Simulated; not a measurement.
## Predicting a coupling of CrBr2 from a short series in isotropic strain

One exchange coupling of CrBr2 was computed for several values of isotropic strain. Fit a simple law to all rows but one, and predict the row left out.

Method: PBEsol; plane-wave spin-polarised DFT, collinear, default PAW files, exchange couplings from one run's states.

In doubt: couplings from runs with rigid moments are approximate, which bears on exchange couplings and what follows from them.

## 1. The starting structure

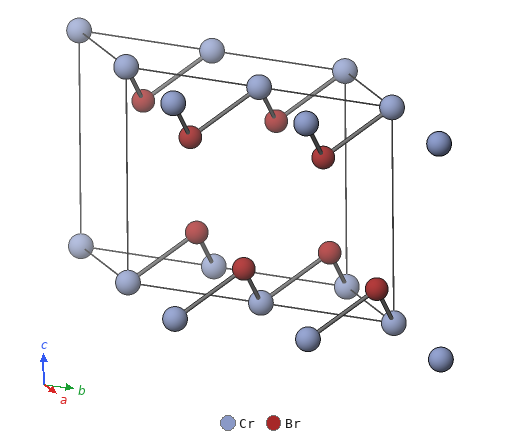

Start, viewed slightly off an axis; chromium light blue, bromine red. 2×1×1 cells are drawn. Bonds to atoms that aren't drawn are left out. Some periodic images of atoms are drawn too.

## 2. The reference run

input.yaml

```yaml
crystal:
  lattice:
    - [3.744669, -1.831055, 0.0]
    - [7.489338, 3.66211, 0.0]
    - [-0.726847, 0.0, 6.465946]
  atoms:
    - { symbol: Cr, position: [0.0, 0.0, 0.0], spin: 3.5 }
    - { symbol: Cr, position: [0.0, 0.5, 0.0], spin: -3.5 }
    - { symbol: Br, position: [0.645774, 0.322887, 0.233228] }
    - { symbol: Br, position: [0.645774, 0.822887, 0.233228] }
    - { symbol: Br, position: [0.354226, 0.177113, 0.766772] }
    - { symbol: Br, position: [0.354226, 0.677113, 0.766772] }
magnetization:
  spin_polarized: true
kpoints:
  mp_grid: { grid: [10, 5, 6] }
  band_path:
    path:
      - [0.0, 0.0, 0.0]
      - [0.0, -0.5, 0.0]
      - [0.0, 0.0, 0.5]
      - [0.0, 0.0, 0.0]
      - [-0.5, -0.5, 0.0]
      - [-0.5, -1.0, 0.5]
      - [0.0, 0.0, 0.0]
    npoints: 11
hamiltonian:
  xc: pbesol
scf:
  occupations: { method: fermi_dirac, width: 0.1 }
  lower_state_search: "off"
output:
  write_bands: true
  eigenstates:
    nscf_kmesh: { grid: [12, 6, 6] }
    top_band: c56
    exchange_couplings: { magnetic: [{ species: Cr }] }
checkpoint:
  read: ground.run
```

Launch:

```sh
$ dft run input.yaml --threads 2 --pin off --max-ram 5120MiB --backend cpu --events-out ev --progress --plain --runs-dir out
```

Numbers of over 12 decimals in the logs are rounded to 6 here.

The program printed:

```text
[...]
k-point 0 ↑: bands = [... 24 lower, 3.3600, 3.5128, 3.7972, 4.2729, 5.5187, 6.4939, 6.6442, 6.9593, ... 6 higher]
  k-point 1 ↑: bands = [... 24 lower, 3.3762, 3.5143, 3.7946, 4.2777, 5.5368, 6.5148, 6.6527, 7.0488, ... 6 higher]
  k-point 2 ↑: bands = [... 24 lower, 3.3939, 3.5166, 3.7878, 4.2841, 5.5660, 6.5337, 6.6705, 7.1080, ... 6 higher]
  k-point 151 ↓: bands = [... 24 lower, 3.5616, 3.7491, 3.7594, 4.4047, 5.1749, 6.7131, 6.9219, 6.9981, ... 6 higher]
[key lines of the parts left out:]
SCF converged after 3 iterations
Magnetization: -0.0000 μB (28.0000 up, 28.0000 down)
Free energy (F): -17647.446529 eV
Fermi energy:    4.775056 eV
```

Run time: 4.5 min. Hardware: 2 threads of Arm Neoverse V2, shared host; peak memory 3.2 GiB.

No rotation is typed; constrained moments failed or did not fit here, and the run fell back to rigid ones.

The state is antiferromagnetic, the couplings are taken by the formula for rigid moments, and E = −Σ J_ij e_i·e_j over ordered pairs of unit vectors. The series follows the Cr–Cr pairs at 3.66 Å that are the strongest in this run. The other runs scale the cell and the atoms with it by 1 + ε, without relaxing, and converge the same order anew.

## 3. The series

| strain ε (%) | J (meV) | mean-field temperature (K) | largest moment (μB) | cheapest rotation on the mesh | gap |
| --- | --- | --- | --- | --- | --- |
| -4 | -8.06 | 138 | 3.31 | negative | open |
| -2 | ? | ? | ? | ? | ? |
| 0 | -3.769 | 63.2 | 3.47 | negative | open |
| +2 | -2.39 | 39.9 | 3.53 | negative | open |
| +4 | -1.374 | 23.4 | 3.59 | negative | open |

The cheapest rotation is the lowest energy of a small turn of the moments; a negative one marks a state that is not the lowest by its couplings. Wanted: J at strain ε = -2 %.

## 4. The fit

J is a net of several terms, and no law is assured; as a first guess try a power of the distance, |J| ∝ d^(−n), a straight line of ln|J| against ln(1 + ε): ln|J| = a + b ln(1 + ε), with n = −b.

| x = ln(1 + ε) | y = ln\|J\| | x − x̄ | y − ȳ | fit |
| --- | --- | --- | --- | --- |
| -0.04082 | 2.087 | -0.0454 | 0.936 | 2.137 |
| 0 | 1.327 | -0.00455 | 0.176 | 1.250 |
| 0.01980 | 0.8713 | 0.0153 | -0.279 | 0.8190 |
| 0.03922 | 0.3177 | 0.0347 | -0.833 | 0.3967 |

With x̄ = 0.004550 and ȳ = 1.151, least squares gives b = Σ(x − x̄)(y − ȳ)/Σ(x − x̄)² = -21.75 and a = ȳ − b x̄ = 1.250. At x = -0.02020 the line gives y = 1.689, so J = -5.41 meV.

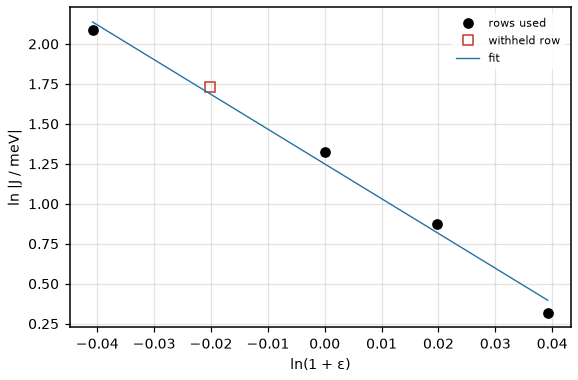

The straight-line fit, with the withheld run beside it.

## 5. Summary of results

| Property | Result |
| --- | --- |
| J predicted by the fit | -5.41 meV |
| J of the withheld run | -5.66 meV |
| mean-field temperature of the withheld run | 95.4 K |
| largest moment of the withheld run | 3.39 μB |
| its cheapest rotation and gap | negative, open |

What this shows: The fit predicts -5.41 meV, and the withheld run gave -5.66 meV: a miss of 4.4 %. The line holds the rows used within 9 % of J, so the simple law is only rough over this range. No exponent is read from so poor a fit. In 5 of the 5 runs the program gave no Tyablikov temperature (state not lowest). In every row the state is not the lowest by its own couplings, so another order may lie lower. Where the cheapest rotation is negative the state is not the lowest by its own couplings, or nearly so, and the mean-field temperature can be that of another order; the fit is made on J alone.

Caveats: Leaving out the upper third of the empty bands moves the rigid couplings by up to 5.8 % in these runs, a measure of how firm the rows are. Computed site moments are counted inside spheres whose size follows the cell. Couplings at rigid moments can miss size and sign. Atoms were strained with the cell and not relaxed. Temperatures are mean-field values for classical spins, which lie above the model's own transition. Against total energies, these couplings put the other orders at 7.2 meV («antiferro q=(1/2,1/2,0) +−», self-consistent 7.1) and 23 meV («ferro +», self-consistent 22) a magnetic atom above «antiferro q=(0,1/2,0) +−» (free energies at a smearing of 0.1 eV; pairs out to 11.6 Å, the last 1 Å of which moves the sums by up to 0.050 meV; q in fractions of the reciprocal vectors of the smallest cell). The cell is a computed entry of a database, at its computed volume; whether it is the phase that this substance takes at low temperature was not checked, so the results belong to this structure alone. Left out of this account: 1 Monte Carlo run that failed a check (kept pairs that miss the full mean field or do not join the spins in all directions, a cold end out of equilibrium, or a doubtful anisotropy). The program's own search for lower states was off in the run that this rests on.

[Logs and program files are shortened in this print: banners, set-up blocks, solver, clock and traceback lines can be left out without a mark of their own.]

[Logs are printed without paths, hosts, clocks, repeated set-up lines and the standing remarks that a program may print on its own settings, such as how far it seeks lower states.]

[Hosts, paths, dates, database ids (printed as entryN), source tags and the programs' standing remarks are cut or masked in the printed files.]

[Where a cell is said to come from a database of computed structures, the database is the Materials Project.]
